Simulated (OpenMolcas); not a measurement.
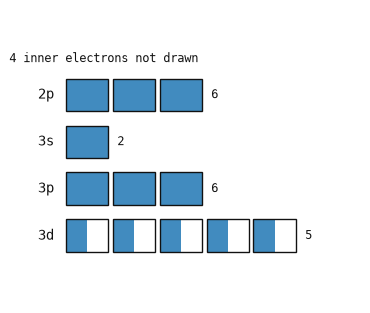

The outer shells of the leading configuration of the lowest level: a box for each of the 2l + 1 orbitals, shaded by the share of the shell that is filled, with the electron count at the right.

## Run report: Mn²⁺, multiconfigurational calculation (part 1 of 2)

Mn²⁺, among 6 point charges of −1.5 e at 1.91 Å, octahedron (Oh), whose field is part of the energies. Computed at this level: state-averaged CASSCF, active space 5 electrons in the shell 3d, basis ANO-RCC-VDZP, DKH2 scalar Hamiltonian, spin-orbit coupling by RASSI with atomic mean-field integrals (OpenMolcas).

### Input file
```
&GATEWAY
Coord
1

Mn 0.0 0.0 0.0
Basis=ANO-RCC-VDZP
Group=XYZ
NoMove
AngMom=0.0 0.0 0.0
AMFI
XField
3 Angstrom 0
1.910000 0.000000 0.000000 -1.500000
0.000000 1.910000 0.000000 -1.500000
0.000000 0.000000 1.910000 -1.500000
&SEWARD
&RASSCF
FileOrb=start.orb
Symmetry=1
Spin=6
nActEl=5 0 0
Inactive=3 6
Ras2=5 0
CIRoot=1 1 1
SDav=1
CIMx=300
Iter=120 100
PrWF=0.3
OrbListing=Nothing
MaxOrb=0
>>> COPY $Project.JobIph JOB001
&RASSCF
FileOrb=start.orb
Symmetry=1
Spin=4
nActEl=5 0 0
Inactive=3 6
Ras2=5 0
CIRoot=24 24 1
SDav=24
CIMx=300
Iter=120 100
PrWF=0.3
OrbListing=Nothing
MaxOrb=0
>>> COPY $Project.JobIph JOB002
&RASSCF
FileOrb=start.orb
Symmetry=1
Spin=2
nActEl=5 0 0
Inactive=3 6
Ras2=5 0
CIRoot=75 75 1
SDav=75
CIMx=300
Iter=120 100
PrWF=0.3
OrbListing=Nothing
MaxOrb=0
>>> COPY $Project.JobIph JOB003
&RASSI
NrOfJobIphs=3 1 24 75
1
1 2 3 4 5 6 7 8 9 10 11 12 13 14 15 16 17 18 19 20 21 22 23 24
1 2 3 4 5 6 7 8 9 10 11 12 13 14 15 16 17 18 19 20 21 22 23 24 25 26 27
28 29 30 31 32 33 34 35 36 37 38 39 40 41 42 43 44 45 46 47 48 49 50 51
52 53 54 55 56 57 58 59 60 61 62 63 64 65 66 67 68 69 70 71 72 73 74 75
IphNames
JOB001
JOB002
JOB003
EJob
SpinOrbit
DIPRint=1.0
SOCoupling=1000.0
Subsets=2
Property=9
'ANGMOM' 1 'ANGMOM' 2 'ANGMOM' 3 'MLTPL  1' 1 'MLTPL  1' 2 'MLTPL  1' 3
'AMFI' 1 'AMFI' 2 'AMFI' 3
SOProperty=3
'ANGMOM' 1 'ANGMOM' 2 'ANGMOM' 3
```

The file start.orb holds starting orbitals from an earlier step. A driver script formed the levels outside the program, from RASSI's spin-orbit matrix and the active-space energies, averaged over the components of each term or state.

### The program's output (extracts)
```
--- SEWARD ---
Basis set label: MN.ANO-RCC...5S4P2D1F.

      Electronic valence basis set:
      ------------------
      Associated Effective Charge  25.000000 au
      Associated Actual Charge     25.000000 au
      Nuclear Model: Point charge

      Shell  nPrim  nBasis  Cartesian Spherical Contaminant
         s      21       5        X
         p      15       4        X
         d      10       2                 X
         f       6       1                 X
                  Relativistic Douglas-Kroll-Hess integrals:
                    - DKH order of Hamiltonian: 2
                    - DKH order of Properties : 0
                  Atomic mean-field integrals
--- RASSCF ---
Wave function specifications:
      -----------------------------

      Number of closed shell electrons          18
      Number of electrons in active shells       5
      Max number of holes in RAS1 space          0
      Max nr of electrons in RAS3 space          0
      Number of inactive orbitals                9
      Number of active orbitals                  5
      Number of secondary orbitals              20
      Spin quantum number                      2.5
      State symmetry                             1
Orbital specifications:
      -----------------------

      Symmetry species                           1   2
                                                ag  au
      Frozen orbitals                            0   0
      Inactive orbitals                          3   6
      Active orbitals                            5   0
      RAS1 orbitals                              0   0
      RAS2 orbitals                              5   0
      RAS3 orbitals                              0   0
      Secondary orbitals                         7  13
      Deleted orbitals                           0   0
      Number of basis functions                 15  19
      Number of CSFs                             1
      Number of root(s) required                 1
      Iter CI   SX   CI       RASSCF       Energy    max ROT     max BLB   max BLB  Level Ln srch  Step   QN
          iter iter root      energy       change     param      element    value   shift minimum  type update
 Nr of preliminary CI iterations:   1
      Total energies have been shifted. Add                -1000.00 au
        1   1    5    1  -161.57453717    0.00E+00  -7.20E-02    8  15 1  1.21E-01*  0.39   0.00    SX    NO
        2   1    6    1  -161.59351124   -1.90E-02*  2.20E-02    4  10 2  8.93E-02*  0.49   0.00    SX    NO
        3   1    5    1  -161.59698480   -3.47E-03*  1.22E-02    5  11 2 -2.59E-02*  0.45   0.00    SX    NO
        4   1    5    1  -161.59757824   -5.93E-04*  4.54E-03    6  12 2  1.47E-02*  0.47   0.00    SX    NO
        5   1    5    1  -161.59769394   -1.16E-04*  1.54E-03    6  12 2 -5.80E-03*  0.46   0.72    QN   YES
        6   1    4    1  -161.59771992   -2.60E-05*  4.58E-04    6  13 1  6.78E-04*  0.46   1.08    QN   YES
        7   1    4    1  -161.59772090   -9.78E-07* -1.74E-04    7  14 1 -1.49E-04*  0.46   1.40    QN   YES
        8   1    3    1  -161.59772102   -1.17E-07* -9.39E-06    4  11 1 -1.50E-05   0.46   1.03    QN   YES
        9   1    3    1  -161.59772102   -5.54E-10  -1.76E-06    4  10 2 -3.67E-06   0.46   1.22    QN   YES
      Convergence after  9 iterations
       10   1    3    1  -161.59772102   -3.48E-11  -1.76E-06    6  12 2 -9.67E-07   0.46   1.22    QN   YES
      Natural orbitals and occupation numbers for root  1
      sym 1:   1.000000   1.000000   1.000000   1.000000   1.000000
::    RASSCF root number  1 Total energy:  -1161.59772102
--- RASSCF ---
Wave function specifications:
      -----------------------------

      Number of closed shell electrons          18
      Number of electrons in active shells       5
      Max number of holes in RAS1 space          0
      Max nr of electrons in RAS3 space          0
      Number of inactive orbitals                9
      Number of active orbitals                  5
      Number of secondary orbitals              20
      Spin quantum number                      1.5
      State symmetry                             1
Orbital specifications:
      -----------------------

      Symmetry species                           1   2
                                                ag  au
      Frozen orbitals                            0   0
      Inactive orbitals                          3   6
      Active orbitals                            5   0
      RAS1 orbitals                              0   0
      RAS2 orbitals                              5   0
      RAS3 orbitals                              0   0
      Secondary orbitals                         7  13
      Deleted orbitals                           0   0
      Number of basis functions                 15  19
      Number of CSFs                            24
      Number of root(s) required                24
      Iter CI   SX   CI       RASSCF       Energy    max ROT     max BLB   max BLB  Level Ln srch  Step   QN
          iter iter root      energy       change     param      element    value   shift minimum  type update
 Nr of preliminary CI iterations:   1
      Total energies have been shifted. Add                -1000.00 au
        1   1    3    0  -161.41363166    0.00E+00   1.46E-02    8  15 1 -2.43E-02*  0.46   0.00    SX    NO
        2   1    5    0  -161.41501203   -1.38E-03* -2.68E-03    6  10 2 -2.36E-02*  0.43   0.00    SX    NO
        3   1    5    0  -161.41519540   -1.83E-04* -2.44E-03    6  10 2  4.46E-03*  0.44   0.00    SX    NO
        4   1    5    0  -161.41522656   -3.12E-05* -7.82E-04    6  10 2 -3.92E-03*  0.44   0.00    SX    NO
        5   1    4    0  -161.41523254   -5.98E-06*  3.24E-04    6  10 2  1.31E-03*  0.44   0.70    QN   YES
        6   1    4    0  -161.41523412   -1.57E-06* -2.93E-05    6   7 2  7.37E-05   0.44   1.03    QN   YES
        7   1    3    0  -161.41523413   -1.32E-08*  8.67E-06    6  10 2 -2.81E-05   0.44   1.33    QN   YES
        8   1    2    0  -161.41523413   -1.00E-09   5.47E-07    6  13 1  1.00E-06   0.44   1.01    QN   YES
      Convergence after  8 iterations
        9   1    2    0  -161.41523413   -2.50E-12   5.47E-07    8  15 1  3.22E-07   0.44   1.01    QN   YES
      Natural orbitals and occupation numbers for root  1
      sym 1:   1.853910   1.010837   0.145256   1.011754   0.978243
      Natural orbitals and occupation numbers for root  2
      sym 1:   1.012758   0.977039   1.011098   1.853010   0.146095
      Natural orbitals and occupation numbers for root  3
      sym 1:   1.847973   0.970814   1.012174   1.018260   0.150779
::    RASSCF root number  1 Total energy:  -1161.46897315
::    RASSCF root number  2 Total energy:  -1161.46897315
::    RASSCF root number  3 Total energy:  -1161.46897315
::    RASSCF root number  4 Total energy:  -1161.45757546
::    RASSCF root number  5 Total energy:  -1161.45757546
::    RASSCF root number  6 Total energy:  -1161.45757546
::    RASSCF root number  7 Total energy:  -1161.45398550
::    RASSCF root number  8 Total energy:  -1161.45398550
::    RASSCF root number  9 Total energy:  -1161.45306732
::    RASSCF root number 10 Total energy:  -1161.42489015
::    RASSCF root number 11 Total energy:  -1161.42489015
::    RASSCF root number 12 Total energy:  -1161.42489015
::    RASSCF root number 13 Total energy:  -1161.41734750
::    RASSCF root number 14 Total energy:  -1161.41734750
::    RASSCF root number 15 Total energy:  -1161.41701913
::    RASSCF root number 16 Total energy:  -1161.41701913
::    RASSCF root number 17 Total energy:  -1161.41701913
::    RASSCF root number 18 Total energy:  -1161.35844280
::    RASSCF root number 19 Total energy:  -1161.35844280
::    RASSCF root number 20 Total energy:  -1161.35844280
::    RASSCF root number 21 Total energy:  -1161.34972807
::    RASSCF root number 22 Total energy:  -1161.34648522
::    RASSCF root number 23 Total energy:  -1161.34648522
::    RASSCF root number 24 Total energy:  -1161.34648522
--- RASSCF ---
Wave function specifications:
      -----------------------------

      Number of closed shell electrons          18
      Number of electrons in active shells       5
      Max number of holes in RAS1 space          0
      Max nr of electrons in RAS3 space          0
      Number of inactive orbitals                9
      Number of active orbitals                  5
      Number of secondary orbitals              20
      Spin quantum number                      0.5
      State symmetry                             1
Orbital specifications:
      -----------------------

      Symmetry species                           1   2
                                                ag  au
      Frozen orbitals                            0   0
      Inactive orbitals                          3   6
      Active orbitals                            5   0
      RAS1 orbitals                              0   0
      RAS2 orbitals                              5   0
      RAS3 orbitals                              0   0
      Secondary orbitals                         7  13
      Deleted orbitals                           0   0
      Number of basis functions                 15  19
      Number of CSFs                            75
      Number of root(s) required                75
      Iter CI   SX   CI       RASSCF       Energy    max ROT     max BLB   max BLB  Level Ln srch  Step   QN
          iter iter root      energy       change     param      element    value   shift minimum  type update
 Nr of preliminary CI iterations:   1
      Total energies have been shifted. Add                -1000.00 au
        1   1    4    0  -161.30669471    0.00E+00  -8.58E-03    7  14 1 -1.30E-02*  0.43   0.00    SX    NO
        2   1    5    0  -161.30717496   -4.80E-04* -1.87E-03    6  10 2 -1.43E-02*  0.42   0.00    SX    NO
        3   1    5    0  -161.30724186   -6.69E-05* -1.55E-03    6  10 2  3.08E-03*  0.42   0.00    SX    NO
        4   1    5    0  -161.30725415   -1.23E-05*  5.64E-04    6  10 2 -2.54E-03*  0.42   0.00    SX    NO
        5   1    4    0  -161.30725674   -2.59E-06*  2.21E-04    6  10 2  9.40E-04*  0.42   0.68    QN   YES
        6   1    3    0  -161.30725750   -7.58E-07*  1.37E-05    6  10 2 -4.26E-05   0.42   1.02    QN   YES
        7   1    3    0  -161.30725750   -3.92E-09  -4.05E-06    6  10 2 -1.54E-05   0.42   1.35    QN   YES
      Convergence after  7 iterations
        8   1    3    0  -161.30725750   -3.11E-10  -4.05E-06    6   7 2  2.46E-07   0.42   1.35    QN   YES
      Natural orbitals and occupation numbers for root  1
      sym 1:   1.805032   0.215940   1.028123   1.792580   0.158325
      Natural orbitals and occupation numbers for root  2
      sym 1:   1.820999   0.183455   1.002756   1.818363   0.174427
      Natural orbitals and occupation numbers for root  3
      sym 1:   1.808243   0.164136   1.789514   1.028581   0.209526
::    RASSCF root number  1 Total energy:  -1161.41545928
::    RASSCF root number  2 Total energy:  -1161.41545928
::    RASSCF root number  3 Total energy:  -1161.41545928
::    RASSCF root number  4 Total energy:  -1161.40620181
::    RASSCF root number  5 Total energy:  -1161.40332481
::    RASSCF root number  6 Total energy:  -1161.40332481
::    RASSCF root number  7 Total energy:  -1161.40332481
::    RASSCF root number  8 Total energy:  -1161.40133016
::    RASSCF root number  9 Total energy:  -1161.40133016
::    RASSCF root number 10 Total energy:  -1161.40133016
::    RASSCF root number 11 Total energy:  -1161.39759819
::    RASSCF root number 12 Total energy:  -1161.39759819
::    RASSCF root number 13 Total energy:  -1161.39240616
::    RASSCF root number 14 Total energy:  -1161.37958463
::    RASSCF root number 15 Total energy:  -1161.37958463
::    RASSCF root number 16 Total energy:  -1161.37958463
::    RASSCF root number 17 Total energy:  -1161.37558962
::    RASSCF root number 18 Total energy:  -1161.37558962
::    RASSCF root number 19 Total energy:  -1161.36682085
::    RASSCF root number 20 Total energy:  -1161.36682085
::    RASSCF root number 21 Total energy:  -1161.36682085
::    RASSCF root number 22 Total energy:  -1161.35641210
::    RASSCF root number 23 Total energy:  -1161.35641210
::    RASSCF root number 24 Total energy:  -1161.35641210
::    RASSCF root number 25 Total energy:  -1161.35243232
::    RASSCF root number 26 Total energy:  -1161.34956055
::    RASSCF root number 27 Total energy:  -1161.34956055
::    RASSCF root number 28 Total energy:  -1161.34956055
::    RASSCF root number 29 Total energy:  -1161.34551106
::    RASSCF root number 30 Total energy:  -1161.34551106
```

(Continued in part 2.) Outcome of the run: converged.

Cost: the OpenMolcas run behind this needed 19 s on one thread (processor not recorded).
